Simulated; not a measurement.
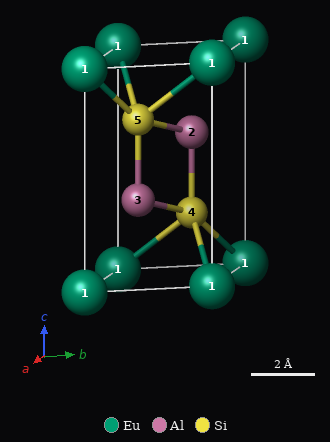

Fig. 1: The structure as given in the input (ball-and-stick view of the cell of the calculation, seen slightly off an axis; atoms are numbered from 1 in the order of the input). An atom can appear more than once, as a periodic image.

EuAl₂Si₂: single-point calculation

The run: single-point calculation of EuAl₂Si₂ (P-3m1, 5 atoms in the cell). Method and program: DFT, PBE, plane waves, PAW, Ueff = 6 eV on Eu f, spin-polarised.

The structure derives from an entry of the Crystallography Open Database. Figures and captions count atoms from 1; the log counts them from 0 in places.

**The program's output**
```
Warning: output.stress: scf.convergence.dr2_threshold = 1e-8 eV is looser than the 5e-10 eV advised for a printed stress (1e-10 eV for each atom of the cell: 5). What an SCF threshold leaves in a stress goes as its square root, and in the free energy as the threshold itself, and one threshold admits the most on a small cell: of the crystals measured, under no hybrid functional and no lock of the moments, on runs that ended without the residual-converged pass, on stresses that held no estimate of that error, the worst erred by over 100 MPa in a component at 1e-7 eV an atom and by under 5 at 1e-10. Set scf.convergence.dr2_threshold to 5e-10 eV or tighter. The threshold is an SCF's pass mark: one that does not reach it within its budget of iterations ends unconverged, or closes short of it on a stop that the run arms, and scf.convergence.dr2_threshold's page says what that costs each kind of run
Eu: projections on atomic orbitals take those of the free atom [Kr 4d10] 4f7 5s2 5p6 5d0 6s2, of charge +0.00 (hamiltonian.pseudopotentials.projection_atoms); the dataset's partial waves leave at most 1.0e-3 of an orbital's norm unspanned inside its sphere
Al: projections on atomic orbitals take those of the free atom [Ne] 3s2 3p1, of charge +0.00 (hamiltonian.pseudopotentials.projection_atoms); the dataset's partial waves leave at most 3.3e-8 of an orbital's norm unspanned inside its sphere
Si: projections on atomic orbitals take those of the free atom [Ne] 3s2 3p2, of charge +0.00 (hamiltonian.pseudopotentials.projection_atoms); the dataset's partial waves leave at most 6.1e-8 of an orbital's norm unspanned inside its sphere
Engine: dft, aarch64-unknown-linux-gnu
Pseudopotentials: kind: paw
Pseudopotential: Eu, paw, valence charge 17, recommended cutoff 420 eV (normal), Eu.paw
Pseudopotential: Al, paw, valence charge 3, recommended cutoff 420 eV (normal), Al.paw
Pseudopotential: Si, paw, valence charge 4, recommended cutoff 420 eV (normal), Si.paw
Functional definition: PBE
  parameter kappa = 0.804
  parameter beta = 0.06672455060314922
  exchange = pbe_x(kappa = kappa, mu = beta*pi^2/3)
  correlation = pbe_c(beta = beta)
Crystal: 5 atoms, lattice volume = 110.296 Å³
Basis set: ecut = 420 eV, 2071 PW (Γ), exchange–correlation on 60×60×100 points (8 copies of the dense FFT grid, shifted against one another)
Bands: 29, of which v1, the nominal top of the filled ones, is band 16 counted from 1 (15 counted from 0)
Symmetry: 12 space group operations
Space group: P-3m1 (ITA 164), of the structure as read, at distance tolerance 4.8e-5 Å
Magnetic group: BNS 164.85 (UNI 1315), of the structure as read, at distance tolerance 4.8e-5 Å
k-points: 35 of 256
Non-local potential: Eu, projectors of the file, l = 0: 3, l = 1: 2, l = 2: 2, l = 3: 3
Non-local potential: Al, projectors of the file, l = 0: 2, l = 1: 2, l = 2: 1
Non-local potential: Si, projectors of the file, l = 0: 2, l = 1: 2, l = 2: 2
PAW form: soft (Blöchl's): semilocal exchange-correlation on the pseudo side does not see the compensation charge
PAW one-centre angular grid: Eu, 590 points (default); XC on 64 Gauss nodes
PAW one-centre angular grid: Al, 110 points (default); XC on 64 Gauss nodes
PAW one-centre angular grid: Si, 110 points (default); XC on 64 Gauss nodes
Initial density: superposition of atomic densities (chi_scale 0, normalization cell)
Initial wavefunctions: pseudopotential atomic-orbital guess
Functional: x = pbe(κ = 0.804, μ = 0.2195149727645171), c = pbe(β = 0.06672455060314922)
SCF iter   1: F=—  HF=-11113.239468 eV  |F-HF|=—  |Δ(HF+E_count)|=         —  Δρ=3.59e-2 (↑3.59e-2 ↓2.58e-2)  dr2=2.62e0  dr2_m=4.61e-1  M=6.954 μB ∫|m|=7.073 μB  β_m=0.30  ethr=3.10e-3  ⟨swp⟩=6.1  Hψ=10961  notcnv=0  defer=8
preconditioner: auto → Kerker (q_TF=auto, 2.208 Å⁻¹)  [metal: Δε(μ)=0.002 eV  Ē_g=8.681 eV  σ=0.050 eV  W_gap=0.02  n_scr=22 (ndim 8)  ℏωp=17.0 eV  f_vac=0.000  D(μ)=1.22/eV (n_scr^D=2)]
spin=Collinear: Kerker preconditioning applied to the charge; magnetization (m = ρ↑ − ρ↓) channel mixes plain (no charge-response kernel on spin).
SCF iter   2: F=—  HF=-11113.659265 eV  |F-HF|=—  |Δ(HF+E_count)|=   4.20e-1  Δρ=2.43e-2 (↑2.43e-2 ↓1.84e-2)  dr2=1.41e0  dr2_m=2.14e-1  M=6.975 μB ∫|m|=7.125 μB  β_m=0.56  ethr=3.10e-3  ⟨swp⟩=3.3  Hψ=3977  notcnv=0
preconditioner: auto → Resta (q_TF=auto, 2.208 Å⁻¹)  ε∞=4.2  [insulator: Δε(μ)=0.054 eV  Ē_g=10.151 eV  σ=0.050 eV  W_gap=0.54  n_scr=22 (ndim 8)  ℏωp=18.0 eV  f_vac=0.000  D(μ)=0.82/eV (n_scr^D=2)  ε∞_Penn≈4.2]
spin=Collinear: Resta preconditioning applied to the charge; magnetization (m = ρ↑ − ρ↓) channel mixes plain (no charge-response kernel on spin).
SCF iter   3: F=—  HF=-11114.443812 eV  |F-HF|=—  |Δ(HF+E_count)|=   7.85e-1  Δρ=9.47e-3 (↑9.47e-3 ↓4.60e-3)  dr2=1.98e-1  dr2_m=1.71e-2  M=7.030 μB ∫|m|=7.224 μB  β_m=0.63  ethr=3.10e-3  ⟨swp⟩=3.8  Hψ=5916  notcnv=0  defer=1
SCF iter   4: F=—  HF=-11114.519830 eV  |F-HF|=—  |Δ(HF+E_count)|=   7.60e-2  Δρ=2.58e-3 (↑2.58e-3 ↓1.73e-3)  dr2=1.34e-2  dr2_m=1.59e-3  M=7.027 μB ∫|m|=7.239 μB  β_m=0.66  ethr=6.40e-4  ⟨swp⟩=4.8  Hψ=6297  notcnv=0  defer=2
SCF iter   5: F=—  HF=-11114.524789 eV  |F-HF|=—  |Δ(HF+E_count)|=   4.96e-3  Δρ=9.38e-4 (↑9.38e-4 ↓6.79e-4)  dr2=2.72e-3  dr2_m=1.51e-4  M=7.021 μB ∫|m|=7.234 μB  β_m=0.83  ethr=4.31e-5  ⟨swp⟩=3.6  Hψ=3675  notcnv=0  defer=1
SCF iter   6: F=—  HF=-11114.528609 eV  |F-HF|=—  |Δ(HF+E_count)|=   3.82e-3  Δρ=7.72e-4 (↑7.72e-4 ↓1.80e-4)  dr2=1.15e-3  dr2_m=1.39e-4  M=7.015 μB ∫|m|=7.236 μB  β_m=0.82  ethr=8.79e-6  ⟨swp⟩=2.8  Hψ=3482  notcnv=0
SCF iter   7: F=—  HF=-11114.528757 eV  |F-HF|=—  |Δ(HF+E_count)|=   1.48e-4  Δρ=1.48e-4 (↑1.48e-4 ↓6.50e-5)  dr2=4.74e-5  dr2_m=5.70e-6  M=7.016 μB ∫|m|=7.239 μB  β_m=0.91  ethr=3.72e-6  ⟨swp⟩=2.8  Hψ=3676  notcnv=0
SCF iter   8: F=—  HF=-11114.528766 eV  |F-HF|=—  |Δ(HF+E_count)|=   8.95e-6  Δρ=5.61e-5 (↑5.61e-5 ↓1.77e-5)  dr2=4.48e-6  dr2_m=6.10e-7  M=7.017 μB ∫|m|=7.241 μB  β_m=0.95  ethr=1.53e-7  ⟨swp⟩=2.1  Hψ=3693  notcnv=0
Initial density: handed on by an earlier stage of this run
iter 1 solved again at ethr=1.69e-8 eV; its pass at ethr=3.23e-6 eV (dr2=5.25e-6 eV) is discarded
SCF iter   1: F=—  HF=-11114.528788 eV  |F-HF|=—  |Δ(HF+E_count)|=         —  Δρ=6.54e-5 (↑6.54e-5 ↓1.82e-5)  dr2=7.11e-6  dr2_m=1.23e-6  M=7.016 μB ∫|m|=7.241 μB  ethr=1.69e-8  ⟨swp⟩=2.7  Hψ=19053  notcnv=0
iteration 1: the SCF starts in the orbital order of the open f shells that the search before it chose, by its bands or by converging an SCF in each of two, with that order's moments; no other order was found more than 0.2 meV higher (one found slightly lower counts as degenerate)
preconditioner: auto → Kerker (q_TF=auto, 2.208 Å⁻¹)  [metal: Δε(μ)=0.024 eV  Ē_g=9.842 eV  σ=0.050 eV  W_gap=0.26  n_scr=22 (ndim 8)  ℏωp=18.0 eV  f_vac=0.000  D(μ)=1.70/eV (n_scr^D=2)]
spin=Collinear: Kerker preconditioning applied to the charge; magnetization (m = ρ↑ − ρ↓) channel mixes plain (no charge-response kernel on spin).
SCF iter   2: F=—  HF=-11114.528806 eV  |F-HF|=—  |Δ(HF+E_count)|=   1.76e-5  Δρ=1.01e-4 (↑1.01e-4 ↓3.59e-5)  dr2=6.25e-5  dr2_m=1.69e-6  M=7.017 μB ∫|m|=7.242 μB  β_m=0.30  ethr=1.69e-8  ⟨swp⟩=2.2  Hψ=3706  notcnv=0
SCF iter   3: F=—  HF=-11114.528798 eV  |F-HF|=—  |Δ(HF+E_count)|=   7.91e-6  Δρ=2.71e-5 (↑2.71e-5 ↓2.51e-5)  dr2=2.59e-5  dr2_m=2.37e-8  M=7.017 μB ∫|m|=7.242 μB  β_m=0.35  ethr=1.69e-8  ⟨swp⟩=2.0  Hψ=2850  notcnv=0
SCF iter   4: F=—  HF=-11114.528795 eV  |F-HF|=—  |Δ(HF+E_count)|=   2.65e-6  Δρ=1.65e-5 (↑1.65e-5 ↓1.58e-5)  dr2=1.03e-5  dr2_m=4.29e-8  M=7.017 μB ∫|m|=7.242 μB  β_m=0.53  ethr=1.69e-8  ⟨swp⟩=1.2  Hψ=2060  notcnv=0
SCF iter   5: F=—  HF=-11114.528794 eV  |F-HF|=—  |Δ(HF+E_count)|=   1.71e-6  Δρ=5.80e-6 (↑5.80e-6 ↓4.85e-6)  dr2=2.09e-7  dr2_m=4.34e-9  M=7.016 μB ∫|m|=7.242 μB  β_m=0.76  ethr=1.69e-8  ⟨swp⟩=1.8  Hψ=2382  notcnv=0
SCF iter   6: F=—  HF=-11114.528794 eV  |F-HF|=—  |Δ(HF+E_count)|=   1.50e-8  Δρ=1.47e-6 (↑1.47e-6 ↓1.25e-6)  dr2=2.18e-8  dr2_m=3.71e-10  M=7.016 μB ∫|m|=7.242 μB  β_m=0.88  ethr=6.73e-10  ⟨swp⟩=2.5  Hψ=2929  notcnv=0
SCF iter   7: F=-11114.528794 eV  HF=-11114.528794 eV  |F-HF|=1.80e-10  |Δ(HF+E_count)|=   2.37e-9  Δρ=9.82e-7 (↑9.82e-7 ↓5.86e-7)  dr2=4.96e-9  dr2_m=1.40e-10  M=7.016 μB ∫|m|=7.242 μB  ethr=3.23e-11  ⟨swp⟩=9.3  Hψ=10247  notcnv=0
SCF 1 converged in 7 iterations: F = -11114.528794 eV  dr2 = 4.96e-9
  greatest PAW one-centre occupation: 1.000 electrons in one spin orbital (limit 2), on the Eu atom at site 0 (counted from 0), in its partial waves of l = 0
SCF converged after 15 iterations (8 of them in the search for the orbital order of the open f shells)
Magnetization: 7.0164 μB (19.0082 up, 11.9918 down)
Absolute magnetization: 7.2427 μB (∫|ρ↑−ρ↓|, with the PAW one-centre terms)
Spin contamination: 0.0573 ħ² per cell (⟨S²⟩ above its minimum at these occupations)
Per-site moments (μB) at R_I (Å): [(6.881713380261135, 1.284144133496382), (-0.007322399829018804, 1.0431237348623243), (-0.007322399829018681, 1.0431237348623243), (-0.030093375976699043, 1.0431237348623243), (-0.030093375976698884, 1.0431237348623243)]
Free energy (F): -11114.528794 eV
Harris-Foulkes:  -11114.528794 eV  (|F-HF|=1.80e-10)
Internal energy: -11114.526700 eV  (E = F + TS)
E sigma→0 (E₀):  -11114.527747 eV
Entropy (-TS):   -0.002093 eV (-0.419 meV/atom)
Fermi energy:    7.826217 eV
--- Per-component energies (eV) ---
  E_band       = -20.319566
  E_kinetic    = 476.427813
  E_local      = -2684.330532  (includes V_loc(G=0)·N_el)
  E_nonlocal   = 550.147560
  E_hartree    = 1124.522349
  E_xc         = -366.455870
  E_vxc        = -353.527402  (∫ρ·V_xc dr)
  E_hubbard    = 0.174476  (on-site DFT+U / exact-exchange correction)
  E_vhub       = -20.539251  (the Hubbard potential's part of the band-sum identity)
  E_paw        = -8350.457827  (= ΣΔE_a)
  E_vpaw       = -237.540045  (= ΣTr[D̂ρ^β])
  E_aug_tail   = 0.000010  (compensation charges beyond the density's cutoff)
  E_ewald      = -1864.554678
  E_smearing   = -0.002093  (= −TS)
  E_closure    = 0.000000  (closes the sum)
  Σ components = -11114.528794   (vs F -11114.528794, Δ=0.00e0)
--- Forces (eV/Å), atoms counted from 1 ---
  atom   1  Eu    -0.00000000    -0.00000000     0.00000000
  atom   2  Al    -0.00000000    -0.00000000    -0.00031739
  atom   3  Al     0.00000000     0.00000000     0.00031739
  atom   4  Si    -0.00000000    -0.00000000     0.00781024
  atom   5  Si     0.00000000     0.00000000    -0.00781024
  max |Σ_I F_I| component: 5.55e-17 eV/Å
--- Stress (GPa, compression-positive) ---
       -0.018372       0.000000      -0.000000
        0.000000      -0.018372       0.000000
       -0.000000       0.000000       0.000643
  P = ⅓ Tr σ = -0.0120 GPa (-0.120 kbar)
--- Band table (eV; the first three rows and the last of 70) ---
  k-point 0 ↑: bands = ["-32.3658", "-11.3338", "-11.1640", "-11.1640", "-2.4327", "-0.1710", "2.9678", "5.7808", "5.8721", "5.8721", "5.9060", "5.9961", "5.9961", "6.0884", "6.4609", "6.4609", "7.8598", "8.3388", "8.3388", "8.8139", "9.1048", "9.7092", "9.7092", "10.4031", "10.4031", "10.6192", "10.6192", "10.7097", "13.3795"]
  k-point 1 ↑: bands = ["-32.3659", "-11.3344", "-11.1640", "-11.1640", "-2.3171", "-0.5064", "3.5727", "5.7737", "5.8335", "5.8335", "5.8995", "5.9986", "5.9986", "6.0884", "6.6520", "6.6520", "7.0200", "7.8506", "7.8506", "8.2146", "9.6449", "9.6449", "9.9680", "10.6684", "10.6684", "11.1488", "11.4322", "11.4322", "13.0525"]
  k-point 2 ↑: bands = ["-32.3659", "-11.3351", "-11.1640", "-11.1640", "-2.1662", "-0.8346", "4.4641", "5.5739", "5.8039", "5.8039", "5.8730", "6.0011", "6.0011", "6.0884", "6.1299", "7.0313", "7.0313", "7.2837", "7.2837", "8.1655", "9.4614", "9.4614", "10.1488", "11.5693", "11.6862", "11.6862", "11.8462", "11.8462", "13.1133"]
  k-point 34 ↓: bands = ["-29.2301", "-9.0596", "-8.9777", "-8.9649", "-0.2650", "0.2748", "2.6831", "2.9975", "4.1632", "5.2912", "5.8966", "6.5000", "9.3421", "9.6348", "10.9555", "11.7355", "12.1590", "12.9522", "13.2853", "13.5543", "13.8335", "14.3277", "14.8223", "14.9852", "16.0950", "16.4939", "16.5082", "16.6064", "16.6579"]
Occupation matrices written to [file]
```

**File rho_z.tsv**
```
# z_ang	rho[e/angstrom^3]	rho_spin[e/angstrom^3]
# format = dft-planar-average/11
# lattice	4.199591045	0.000000000	0.000000000
# lattice	-2.099795522	3.636952530	0.000000000
# lattice	0.000000000	0.000000000	7.221315396
# sites	5
# site	63	0.000000000	0.000000000	0.000000000
# site	13	-0.000000000	2.424635020	4.550520616
# site	13	2.099795522	1.212317510	2.670794780
# site	14	-0.000000000	2.424635020	1.952534630
# site	14	2.099795522	1.212317510	5.268780767
0.000000	9.838818e-1	6.062557e-1
0.144426	9.216497e-1	5.348458e-1
0.288853	7.650545e-1	3.691107e-1
0.433279	5.779193e-1	2.039218e-1
0.577705	4.124162e-1	9.637491e-2
0.722132	2.915033e-1	4.436008e-2
0.866558	2.173551e-1	2.232996e-2
1.010984	1.820214e-1	1.215674e-2
1.155410	1.731038e-1	6.773238e-3
1.299837	1.778347e-1	3.800152e-3
1.444263	1.869192e-1	2.073340e-3
1.588689	1.960535e-1	9.368902e-4
1.733116	2.041455e-1	9.315886e-5
1.877542	2.107672e-1	-5.707717e-4
2.021968	2.150120e-1	-1.077445e-3
2.166395	2.160368e-1	-1.402563e-3
2.310821	2.134174e-1	-1.525115e-3
2.455247	2.065853e-1	-1.463853e-3
2.599674	1.950549e-1	-1.271466e-3
2.744100	1.798742e-1	-1.005878e-3
2.888526	1.639362e-1	-7.132851e-4
3.032952	1.504776e-1	-4.330518e-4
3.177379	1.412711e-1	-1.990230e-4
3.321805	1.360824e-1	-2.631862e-5
3.466231	1.336368e-1	8.096181e-5
3.610658	1.329168e-1	1.175087e-4
3.755084	1.336368e-1	8.096181e-5
3.899510	1.360824e-1	-2.631862e-5
4.043937	1.412711e-1	-1.990230e-4
4.188363	1.504776e-1	-4.330518e-4
4.332789	1.639362e-1	-7.132851e-4
4.477216	1.798742e-1	-1.005878e-3
4.621642	1.950549e-1	-1.271466e-3
4.766068	2.065853e-1	-1.463853e-3
4.910494	2.134174e-1	-1.525115e-3
5.054921	2.160368e-1	-1.402563e-3
5.199347	2.150120e-1	-1.077445e-3
5.343773	2.107672e-1	-5.707717e-4
5.488200	2.041455e-1	9.315886e-5
5.632626	1.960535e-1	9.368902e-4
5.777052	1.869192e-1	2.073340e-3
5.921479	1.778347e-1	3.800152e-3
6.065905	1.731038e-1	6.773238e-3
6.210331	1.820214e-1	1.215674e-2
6.354758	2.173551e-1	2.232996e-2
6.499184	2.915033e-1	4.436008e-2
6.643610	4.124162e-1	9.637491e-2
6.788036	5.779193e-1	2.039218e-1
6.932463	7.650545e-1	3.691107e-1
7.076889	9.216497e-1	5.348458e-1
```

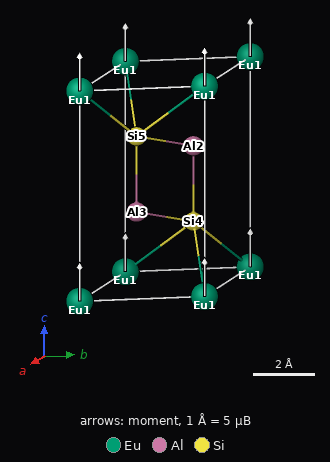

Fig. 2: Magnetic moments of the sites as white arrows (ball-and-stick view of the cell of the calculation, seen slightly off an axis; atoms are numbered from 1 in the order of the input); small moments hardly show. The run is collinear, so the axis drawn is arbitrary. Site moments: Eu1 (6.88 μB). They are counted near the atoms and needn't add up to the moment of the cell.

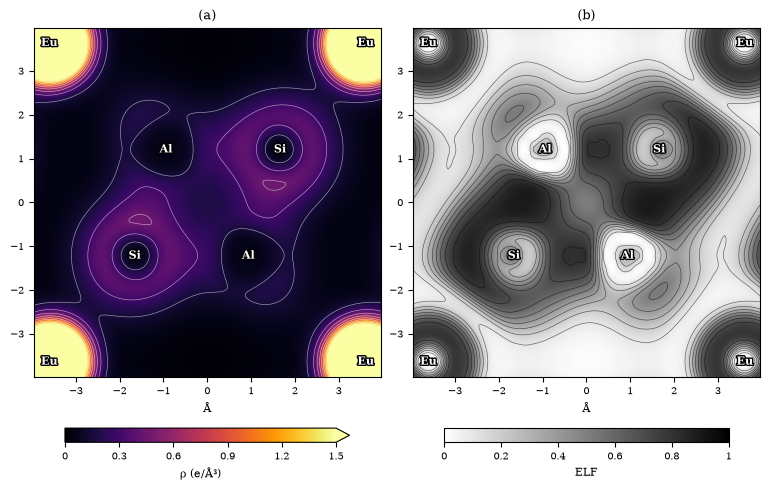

Fig. 3: (a) valence pseudo-density; (b) ELF on the (110) plane of the conventional cell. The section cuts through Eu, Al and Si sites. Al–Si (2.53 Å): ρ at the midpoint is about 0.37 e/Å³; the ELF peaks at about 0.90 between the atoms (a shared electron pair). Eu–Si (3.11 Å): the density is about 0.16 e/Å³ at the midpoint; the ELF peaks at about 0.80 in the valence shell of Si, 1.0 Å from its nucleus, and drops to about 0.10 between the two atoms (no shared pair; the contact is polar). Away from the nuclei the density in this plane falls to 0.02 e/Å³ at its lowest. The strong features right at Eu lie inside the PAW spheres (semicore, d or f shells) and say nothing about bonding. Core electrons are frozen (PAW), so the fields are smoothed inside the atomic spheres.

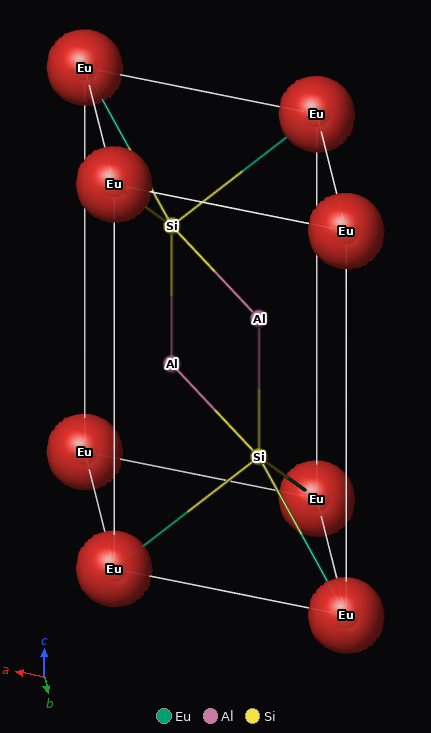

Fig. 4: Isosurface of the magnetisation density (up minus down) at +1.5 e/Å³ (red), seen at an oblique angle. Sticks mark near contacts. The outline is the cell set on symmetry axes. The cell of the calculation (5 atoms) carries 7.0 μB net.

This output came from the following input.

**Input**
```yaml
crystal:
  lattice:
    - [4.199591044533, 2.886751855259e-11, 0.0]
    - [-2.099795522292, 3.636952530057, 0.0]
    - [0.0, 0.0, 7.2213153963]
  atoms:
    - { symbol: Eu, position: [0.0, 0.0, 0.0], spin: 7.0 }
    - { symbol: Al, position: [0.3333333333333, 0.6666666666667, 0.6301512074] }
    - { symbol: Al, position: [0.6666666666667, 0.3333333333333, 0.3698487926] }
    - { symbol: Si, position: [0.3333333333333, 0.6666666666667, 0.2703848984] }
    - { symbol: Si, position: [0.6666666666667, 0.3333333333333, 0.7296151016] }
basis:
  ecutwfc: 420
  ecutrho_ratio: 4
kpoints:
  mp_grid: { grid: [8, 8, 4] }
hamiltonian:
  xc: pbe
  hubbard: { sites: [{ species: Eu, l: f, u_eff: 6.0 }] }
scf:
  occupations: { method: gaussian, width: 0.05 }
  algorithm: density_mixing
  convergence: { dr2_threshold: 1.0e-08 }
  initial_density: { chi_scale: 0.0 }
output:
  forces: true
  stress: true
  write_density: true
  write_potential: true
  elf: true
  volumetric_format: npy
magnetization:
  spin_polarized: true
```

Run as:
```bash
dft run input.yaml --threads 4 --pin off --max-ram 7168MiB --backend cpu --events-out ev --progress --plain --runs-dir out
```

**Key numbers**

```tsv
quantity	value
outcome	converged
space group (tolerance 0.01 Å)	P-3m1 (164)
electrons treated	31
free energy	−11114.5288 eV
Fermi energy	7.826 eV
net moment of the cell	7.02 μB
integrated absolute moment	7.24 μB
pressure	−0.01 GPa
largest force (length of the vector)	0.008 eV/Å
hardware	4 threads of Arm Neoverse V2, 24 GiB of memory available, shared host
wall time	9.6 s (CPU time 35 s)
peak memory	0.57 GiB
```

**Notes**

Settings chosen away from the usual ones: scf.algorithm = "density_mixing", scf.convergence.dr2_threshold = 1e-08, scf.initial_density.chi_scale = 0.0. Warnings of the run: the SCF threshold is looser than advised for the printed stress. DFT+U on an f shell has many self-consistent states, and spin–orbit coupling is left out here.
